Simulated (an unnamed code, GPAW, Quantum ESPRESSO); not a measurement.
# Bands by layer and vacuum level of the (111) face of bcc Li (12-atom slab), part 6 of 6

Wanted: the bands by layer, the work function or ionisation potential, and valence spectra of the (111) face of bcc Li (12-atom slab).

unnamed code, Quantum ESPRESSO 7.5 and GPAW 26.7.0; DFT, PBE, plane-wave PAW, default files, scalar-relativistic (the session's first sound run).

So far, work function, upper face (eV): step 3 (relaxation, PBE) 2.93; step 4 (layer-resolved bands, DOS and potential, PBE) 2.91; step 6 (Quantum ESPRESSO: planar potential) 2.91.

**9. GPAW, plane waves**

This step: DFT, PBE, PAW datasets of GPAW, plane waves, scalar-relativistic (GPAW 26.7.0).

GPAW, with its own PAW datasets and plane waves, is a further check on the main run's cell.

run.py reads:

```python
import json
import numpy as np
from ase import Atoms
from ase.parallel import paropen
from gpaw import GPAW, PW, FermiDirac, Mixer, MixerDif, setup_paths

atoms = Atoms(['Li', 'Li', 'Li', 'Li', 'Li', 'Li', 'Li', 'Li', 'Li', 'Li', 'Li', 'Li'],
              cell=[[4.9629, 0.0, 0.0], [2.48145, 4.297997, 0.0], [0.0, 0.0, 24.143524]],
              scaled_positions=[[0.0, -0.0, 0.727203], [0.333333, 0.333333, 0.680703], [0.666667, 0.666667, 0.649967], [-0.0, 0.0, 0.605477], [0.333333, 0.333333, 0.562939], [0.666667, 0.666667, 0.52098], [0.0, 0.0, 0.47902], [0.333333, 0.333333, 0.437061], [0.666667, 0.666667, 0.394523], [0.0, -0.0, 0.350033], [0.333333, 0.333333, 0.319297], [0.666667, 0.666667, 0.272797]],
              pbc=(True, True, True))
params = dict(mode=PW(500),
              xc='PBE',
              kpts={'size': (12, 12, 1), 'gamma': True},
              occupations=FermiDirac(0.05),
              nbands=-17,
              maxiter=200,
              txt='gs.txt',
              mixer=Mixer(0.05, 8, 80))
atoms.calc = calc = GPAW(**params)
atoms.get_potential_energy()
ef = calc.get_fermi_level()
nk, ns = len(calc.get_ibz_k_points()), calc.get_number_of_spins()
out = dict(free=atoms.get_potential_energy(force_consistent=True), ef=ef, nel=calc.get_number_of_electrons(), cell=atoms.cell[:], frac=atoms.get_scaled_positions(wrap=False),
           eig=[[calc.get_eigenvalues(k, s) for k in range(nk)] for s in range(ns)], forces=atoms.get_forces(apply_constraint=False))
out['v'] = calc.get_electrostatic_potential().mean(axis=(0, 1))
out['site_potential'] = calc.get_atomic_electrostatic_potentials()
dos = calc.dos(shift_fermi_level=False)
e = ef + np.arange(-30, 12, 0.05)
out['e'], out['dos'] = e - ef, dos.raw_dos(e, width=0.15)
kpts = [[-0.333333, 0.333333, 0.0], [-0.375, 0.3125, 0.0], [-0.416667, 0.291667, 0.0], [-0.458333, 0.270833, 0.0], ..., [-0.354167, 0.291667, 0.0]]  # list cut here
bands = calc.fixed_density(kpts=kpts, symmetry='off', txt='bands.txt', convergence={'bands': -4})
out['band_e'] = [[bands.get_eigenvalues(k, s) for k in range(len(kpts))] for s in range(ns)]
bands.write('bands.gpw', mode='all')
with paropen('out.json', 'w') as f:
    json.dump(out, f, default=lambda a: a.tolist())
```

Command:

```bash
OMP_NUM_THREADS=1 mpirun -n 4 gpaw python run.py > run.log
```

Numbers of over 12 decimals in the logs are rounded to 6 here.

Log:

```text
__  _  _
 | _ |_)|_||  |
 |__||  | ||/\| - 26.7.0

units:  Angstrom and eV
cores:  4
OpenMP: True

Versions:

Paths:

Git-hashes:

OMP_NUM_THREADS: 1

Environment variables:
  GPAW_CPUPY:          False
  GPAW_DEBUG:          False
  GPAW_MPI_BACKEND:    cgpaw
  GPAW_MPI_OPTIONS:    None
  GPAW_NO_C_EXTENSION: False
  GPAW_NO_GPU_MPI:     False
  GPAW_TRACE:          False
  GPAW_USE_GPUS:       False

Input parameters:
  mode=PW(ecut=500.0),
  kpts=MonkhorstPack(size=(12, 12, 1), gamma=True),
  maxiter=200,
  mixer=Pulay(name='pulay', nmaxold=8, beta=0.05, weight=80, sigma=0.015, g_ss=None),
  nbands=-17,
  occupations=Occupations(name='fermi-dirac', width=0.05, fixmagmom=False),
  xc=XC(name='PBE')

Diagonalizing LCAO Hamiltonian
Converting LCAO to pw mode

       Li
              Li     Li

       Li     Li
                     Li

       Li
              Li     Li

       Li     Li
                     Li

Atoms  # Å, Bohr magnetons
|    | symbol |        x |        y |         z |    initial magnetic moments |
|----|--------|----------|----------|-----------|-----------------------------|
|  0 |     Li | 0.000000 | 0.000000 | 17.557243 | ( 0.0000,  0.0000,  0.0000) |
|  1 |     Li | 2.481448 | 1.432664 | 16.434569 | ( 0.0000,  0.0000,  0.0000) |
|  2 |     Li | 4.962902 | 2.865333 | 15.692494 | ( 0.0000,  0.0000,  0.0000) |
|  3 |     Li | 0.000000 | 0.000000 | 14.618348 | ( 0.0000,  0.0000,  0.0000) |
|  4 |     Li | 2.481448 | 1.432664 | 13.591331 | ( 0.0000,  0.0000,  0.0000) |
|  5 |     Li | 4.962902 | 2.865333 | 12.578293 | ( 0.0000,  0.0000,  0.0000) |
|  6 |     Li | 0.000000 | 0.000000 | 11.565231 | ( 0.0000,  0.0000,  0.0000) |
|  7 |     Li | 2.481448 | 1.432664 | 10.552193 | ( 0.0000,  0.0000,  0.0000) |
|  8 |     Li | 4.962902 | 2.865333 |  9.525176 | ( 0.0000,  0.0000,  0.0000) |
|  9 |     Li | 0.000000 | 0.000000 |  8.451030 | ( 0.0000,  0.0000,  0.0000) |
| 10 |     Li | 2.481448 | 1.432664 |  7.708955 | ( 0.0000,  0.0000,  0.0000) |
| 11 |     Li | 4.962902 | 2.865333 |  6.586281 | ( 0.0000,  0.0000,  0.0000) |

Unit cell  # Å
| periodic |        x |        y |         z |   lengths |    angles |
|----------|----------|----------|-----------|-----------|-----------|
|      yes | 4.962900 | 0.000000 |  0.000000 |  4.962900 | 90.000000 |
|      yes | 2.481450 | 4.297997 |  0.000000 |  4.962900 | 90.000000 |
|      yes | 0.000000 | 0.000000 | 24.143524 | 24.143524 | 59.999997 |

Number of symmetries: 1
Symmetry operations  # r_c * U_cc + t_c -> r_c
|   | kind |            matrix            |
|---|------|------------------------------|
| 0 |  E   |  1, 0, 0,  0, 1, 0,  0, 0, 1 |

BZ-sampling:
  Number of BZ points: 144
  Number of IBZ points: 74

  Monkhorst-Pack size: [12, 12, 1]
  Monkhorst-Pack shift: [0.041667, 0.041667, 0.0]

K-points  # in reciprocal-cell coordinates
|     |                                coordinates |     weight |
|-----|--------------------------------------------|------------|
|   0 | ( -0.00000000,  -0.00000000,   0.00000000) | 0.00694444 |
|   1 | ( -0.00000000,   0.08333333,   0.00000000) | 0.01388889 |
|   2 | ( -0.00000000,   0.16666667,   0.00000000) | 0.01388889 |
|   3 | ( -0.00000000,   0.25000000,   0.00000000) | 0.01388889 |
|   4 | ( -0.00000000,   0.33333333,   0.00000000) | 0.01388889 |
|   5 | ( -0.00000000,   0.41666667,   0.00000000) | 0.01388889 |
|   6 | ( -0.00000000,   0.50000000,   0.00000000) | 0.00694444 |
|   7 | (  0.08333333,  -0.41666667,   0.00000000) | 0.01388889 |
|   8 | (  0.08333333,  -0.33333333,   0.00000000) | 0.01388889 |
|   9 | (  0.08333333,  -0.25000000,   0.00000000) | 0.01388889 |
| ... |                                            |            |
|  73 | (  0.50000000,   0.50000000,   0.00000000) | 0.00694444 |

Plane wave coefficients: 13149
Cutoff: 500.0 eV

Spin-components: 1 (collinear spins)
Bands:           23
Projectors:      36
Spin-degeneracy: 2
Datatype:        complex128

  Storage: CPU
  Wave functions: 353_226_272 bytes (88_306_568 per core)
  Projectors: 291_795_616 bytes (72_948_904 per core)

Parallelization:
  kpt:    4
  domain: 1
  band:   1

Density:
  Valence electrons: 12.0
  Components: 1
  Grid points: [ 27  27 125]
  Charge: 0.0  # |e|

Potential:
  Grid points: [ 27  27 125]

species:
  Li:
    name:    Lithium
    Z:       3.0
    valence: 1
    core:    2
    charge:  0.0  # [|e|]
    file:    Li.PBE.gz
    compensation charges:
      type: gauss
      rc: 0.33  # [Å]
      lmax: 2
    cutoffs:
      filter: 1.91  # [Å]
      core: 2.55  # [Å]
    projectors
    | kind |    occ | energy [eV] | rcut [Å] |
    |------|--------|-------------|----------|
    |   2s |  1.000 |      -2.874 |    1.058 |
    |   2p |  0.000 |      -1.090 |    1.058 |
    |    s |        |      24.337 |    1.058 |

    Using partial waves for Li as LCAO basis

Reference energy: -2433.453843  # eV

eigensolver:
  PPCG
  Converge bands: occupied
  niter=2

density mixing:
  Pulay-Mixer
  Linear mixing parameters: 0.05
  Old densities: 8
  Fourier metric: weight=80, sigma=0.015

occupation numbers:
  Fermi-Dirac:
    width: 0.0500  # eV

poisson solver:
  ecut: 4000.0  # eV

xc functional:
  name: PBE with 2 nearest neighbor stencil

convergence criteria:
- Maximum [total energy] change in last 3 cyles: 0.0005 eV / valence electron
- Maximum integral of absolute [dens]ity change: 0.0001 electrons / valence electron
- Maximum integral of absolute [eigenst]ate change: 4e-08 eV^2 / valence electron
maximum number of iterations: 200

SCF iterations
|iter     |      energy | eigst |  dens |
|---------|-------------|-------|-------|
|iter:   1|  -22.516456 | -0.15 |       |
|iter:   2|  -21.867411 | -1.26 | -0.63 |
|iter:   3|  -21.637881 | -2.68 | -0.80 |
|iter:   4|  -21.457043 | -3.05 | -0.90 |
|iter:   5|  -21.398706 | -3.58 | -1.11 |
|iter:   6|  -21.397804 | -3.52 | -1.24 |
|iter:   7|  -21.397599c| -3.59 | -1.33 |
|iter:   8|  -21.380308 | -4.06 | -1.41 |
|iter:   9|  -21.377293 | -4.43 | -1.79 |
|iter:  10|  -21.377257c| -5.90 | -2.65 |
|iter:  11|  -21.377059c| -6.02 | -2.65 |
|iter:  12|  -21.377045c| -7.27 | -3.24 |
|iter:  13|  -21.377044c| -7.62c| -3.42 |
|iter:  14|  -21.377037c| -8.08c| -3.50 |
|iter:  15|  -21.377033c| -7.19 | -3.59 |
|iter:  16|  -21.377032c| -8.06c| -4.29c|

Converged in 16 steps
Energy contributions relative to reference atoms: (reference = -2433.453843)

Energy contributions:
  Kinetic:          16.730858
  Coulomb:         -15.154673
  Zero:             -0.075345
  External:          0.000000
  Xc:              -22.853856
  Entropy:          -0.048031
  Spinorbit:         0.000000
  ----------------------------
  Free energy:     -21.401048
  Extrapolated:    -21.377032

dipole moment: (-17.112375, -9.879833, 0.000214)  # |e|*Ang

Fermi level: -1.259
Eigenvalues  # (at kpt = [-0.000, -0.000, 0.000])
| band index |      eig [eV] | occ [0-2] |
|------------|---------------|-----------|
|          0 |        -4.607 |     2.000 |
|          1 |        -4.201 |     2.000 |
|          2 |        -3.449 |     2.000 |
|          3 |        -2.514 |     2.000 |
|          4 |        -1.541 |     1.993 |
|          5 |        -0.453 |     0.000 |
|          6 |         0.523 |     0.000 |
|          7 |         1.089 |     0.000 |
|          8 |         1.089 |     0.000 |
|          9 |         1.192 |     0.000 |
|         10 |         1.192 |     0.000 |
|         11 |         1.522 |     0.000 |
|         12 |         1.522 |     0.000 |
|        ... |               |           |
|         22 |         3.299 |     0.000 |

No gap
No difference between direct/indirect transitions

Forces  # eV/Ang
|        x |        y |        z |
|----------|----------|----------|
| -0.00000 | -0.00000 | -0.01938 |  # Li   0
|  0.00001 |  0.00000 | -0.00706 |  # Li   1
| -0.00001 | -0.00000 | -0.00635 |  # Li   2
| -0.00000 | -0.00000 |  0.00435 |  # Li   3
|  0.00000 |  0.00000 | -0.10294 |  # Li   4
| -0.00000 | -0.00000 |  0.04526 |  # Li   5
| -0.00000 | -0.00000 | -0.04525 |  # Li   6
|  0.00000 |  0.00000 |  0.10295 |  # Li   7
| -0.00000 | -0.00000 | -0.00435 |  # Li   8
| -0.00000 | -0.00000 |  0.00635 |  # Li   9
|  0.00000 |  0.00000 |  0.00706 |  # Li  10
| -0.00000 | -0.00000 |  0.01937 |  # Li  11

  Forces:   0.674  # ╸

Max RSS: 569.926  # MiB
```

Numbers from this step:

| Property | Result |
| --- | --- |
| free energy | -21.40 eV |
| Fermi energy | -1.259 eV |
| DOS at the Fermi level | 5.976 states/eV/cell |

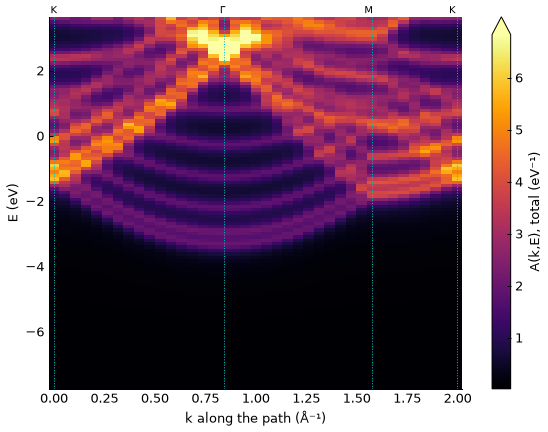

A(k,E), total over k along the path and E. Zero: Fermi level.

Peaks of A(k,E) at the labelled points: for each region the eleven nearest the zero at most, each over 6 % of that point's highest, and the highest may be left out; weight and spread sum the levels within three half widths or 0.3 eV, so near peaks share levels. Peaks of the spectral function, the first 40 of 64 rows:

| point | weight on | E (eV) | A (1/eV) | weight near the peak | rms spread of levels (eV) |
| --- | --- | --- | --- | --- | --- |
| K | total | -1.3 | 5.931 | 6 | 0.204 |
| K | total | -0.92 | 6.105 | 6 | 0.204 |
| K | total | -0.14 | 5.428 | 3 | 0.018 |
| K | total | 0.72 | 4.162 | 3 | 0.157 |
| K | total | 1.38 | 2.53 | 2 | 0.183 |
| K | total | 2.38 | 3.458 | 2 | 0 |
| K | top | -1.26 | 1.025 | 1.302 | 0.191 |
| K | top | -0.9 | 1.643 | 1.302 | 0.191 |
| K | top | -0.14 | 1.51 | 0.84 | 0.017 |
| K | top | 0.74 | 1.109 | 0.867 | 0.165 |
| K | top | 1.02 | 1.027 | 1.202 | 0.285 |
| K | top | 1.38 | 0.844 | 0.712 | 0.182 |
| K | top | 2.38 | 1.49 | 0.884 | 0 |
| K | middle | -1.3 | 2.991 | 2.342 | 0.181 |
| K | middle | -0.12 | 2.167 | 1.232 | 0.018 |
| K | middle | 0.72 | 1.598 | 1.009 | 0.12 |
| K | middle | 2.36 | 0.257 | 0.111 | 0 |
| Γ | total | -3.32 | 2.005 | 2 | 0.203 |
| Γ | total | -2.96 | 2.074 | 2 | 0.203 |
| Γ | total | -2.2 | 1.869 | 1 | 0 |
| Γ | total | -1.26 | 1.829 | 1 | 0 |
| Γ | total | -0.28 | 1.838 | 1 | 0 |
| Γ | total | 0.8 | 1.94 | 1 | 0 |
| Γ | total | 1.82 | 2.699 | 3 | 0.267 |
| Γ | total | 2.44 | 7.951 | 10 | 0.231 |
| Γ | total | 2.84 | 9.932 | 10 | 0.231 |
| Γ | top | -2.94 | 0.569 | 0.429 | 0.186 |
| Γ | top | -2.2 | 0.576 | 0.316 | 0 |
| Γ | top | -1.26 | 0.525 | 0.286 | 0 |
| Γ | top | -0.28 | 0.577 | 0.319 | 0 |
| Γ | top | 0.8 | 0.654 | 0.355 | 0 |
| Γ | top | 1.8 | 0.727 | 0.634 | 0.283 |
| Γ | top | 2.84 | 2.65 | 2.321 | 0.212 |
| Γ | middle | -3.34 | 1.025 | 0.783 | 0.176 |
| Γ | middle | -2.2 | 0.641 | 0.349 | 0 |
| Γ | middle | -1.26 | 0.606 | 0.336 | 0 |
| Γ | middle | -0.28 | 0.412 | 0.21 | 0 |
| Γ | middle | 0.8 | 0.514 | 0.256 | 0 |
| Γ | middle | 2.4 | 3.534 | 3.14 | 0.217 |
| M | total | -1.78 | 4.009 | 4 | 0.202 |

The planar mean, electrostatic potential oscillates, so the rows of the table below give means over windows of 0.97 Å about each position, cut where the curve ends. Its maxima inside the range that stand out by 2 % of the span (Å: eV): 7.15: -0.0452, 9.08: 0.0669, 10.04: 0.0799, 11.01: -0.00711, 12.07: -0.0123, 13.13: -0.00710, 14.10: 0.0799, 15.07: 0.0670, 17.00: -0.0452. Its minima: 6.66: -0.269, 7.92: -0.837, 9.56: -0.243, 10.53: -0.308, 11.59: -0.347, 12.55: -0.347, 13.62: -0.308, 14.58: -0.243, 16.22: -0.837, 17.48: -0.269.

From the Fermi level. Planar mean, electrostatic potential against z; means over each step:

| z (Å) | planar mean, electrostatic potential (eV) |
| --- | --- |
| 0.48 | 2.91 |
| 1.46 | 2.91 |
| 2.43 | 2.91 |
| 3.40 | 2.89 |
| 4.37 | 2.79 |
| 5.34 | 2.26 |
| 6.31 | 0.465 |
| 7.28 | -0.306 |
| 8.25 | -0.715 |
| 9.21 | -0.0980 |
| 10.19 | -0.100 |
| 11.16 | -0.163 |
| 12.12 | -0.173 |
| 13.10 | -0.158 |
| 14.07 | -0.0892 |
| 15.04 | -0.116 |
| 16.01 | -0.760 |
| 16.98 | -0.248 |
| 17.95 | 0.680 |
| 18.92 | 2.36 |
| 19.89 | 2.81 |
| 20.86 | 2.89 |
| 21.83 | 2.91 |
| 22.80 | 2.91 |
| 23.77 | 2.91 |

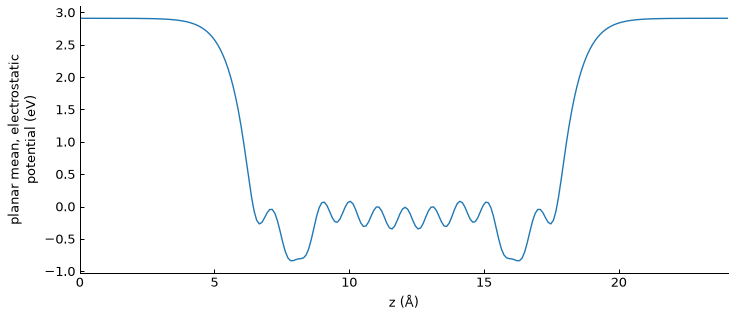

Planar mean, electrostatic potential, plotted against z.

The DOS has structure finer than the step of the table below, so its rows give means over 0.5 eV, whole bins alone (the curve runs from -4.65 to 3.45 eV). Peaks (eV: height): 0.55: 7.34, 1.75: 6.00, 2.45: 7.38.

DOS against E, zero at the Fermi level; means over each step:

| E (eV) | DOS (states/eV/cell) |
| --- | --- |
| -4.0 | 0 |
| -3.5 | 0.260 |
| -3.0 | 1.61 |
| -2.5 | 2.38 |
| -2.0 | 3.36 |
| -1.5 | 3.71 |
| -1.0 | 4.58 |
| -0.5 | 4.98 |
| 0.0 | 6.37 |
| 0.5 | 6.95 |
| 1.0 | 6.19 |
| 1.5 | 5.36 |
| 2.0 | 4.75 |
| 2.5 | 5.93 |
| 3.0 | 4.66 |

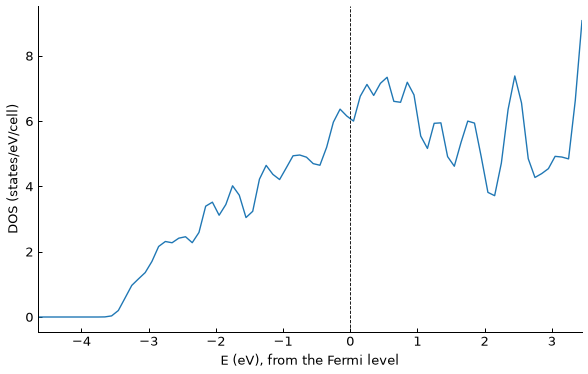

DOS, plotted against E.

**10. One cell, several programs**

Same cell, functional and SCF mesh; potentials, basis and cutoffs are each program's own. Levels count from each run's own zero.

| quantity | unnamed code | QE | GPAW |
| --- | --- | --- | --- |
| work function, upper face (eV) | 2.91 | 2.91 | 2.91 |
| level at K (eV) | -0.90 | -0.90 | -0.90 |
| level at K (eV) | -0.14 | -0.14 | -0.14 |
| level at K (eV) | -0.10 | -0.10 | -0.10 |
| level at K (eV) | 0.72 | 0.72 | 0.72 |
| level at Γ (eV) | -1.25 | -1.25 | -1.25 |
| level at Γ (eV) | -0.28 | -0.28 | -0.28 |
| level at Γ (eV) | 0.81 | 0.81 | 0.81 |
| level at Γ (eV) | 1.78 | 1.79 | 1.78 |
| level at M (eV) | -0.63 | -0.63 | -0.63 |
| level at M (eV) | 0.17 | 0.17 | 0.17 |
| level at M (eV) | 0.41 | 0.41 | 0.41 |
| level at M (eV) | 0.41 | 0.41 | 0.41 |

**11. What came out**

| Quantity | Value |
| --- | --- |
| work function | 2.91 eV |
| states held at the top | 2.37 eV at K (44 % on each face) |

What this shows: The Fermi level of the (111) face of bcc Li (12-atom slab) lies 2.91 eV below the vacuum. 1 level of weight over 0.3 between −3.0 and 3.0 eV at the labelled points keeps to the outer layers (over 36 % in the top region, under 6 % in the middle), as surface states do; it lies at 2.37 eV (K), an empty state that only inverse or two-photon photoemission would see. The plane-wave programs agree on the work function, upper face to 0.01 eV. Over the 12 levels in this table, those of QE differ from the unnamed code's by 0.001 eV on average and 0.006 eV at most, matching each to the nearest level within 0.3 eV. Over the 12 levels in this table, those of GPAW differ from the unnamed code's by 0.001 eV on average and 0.002 eV at most, matching each to the nearest level within 0.3 eV. The slab's own atoms span 11.0 Å, so bulk bands appear as a few quantum-well levels, and states of the two faces can mix.

[Logs are printed without paths, hosts, clocks, repeated set-up lines and the standing remarks that a program may print on its own settings, such as how far it seeks lower states.]

[Hosts, paths, dates, database ids (printed as entryN), source tags and the programs' standing remarks are cut or masked in the printed files.]

[Maps of the electrostatic potential energy from the unnamed code leave out the sawtooth potential of an applied field or a dipole correction, so their vacuum need not be flat; work functions include it.]
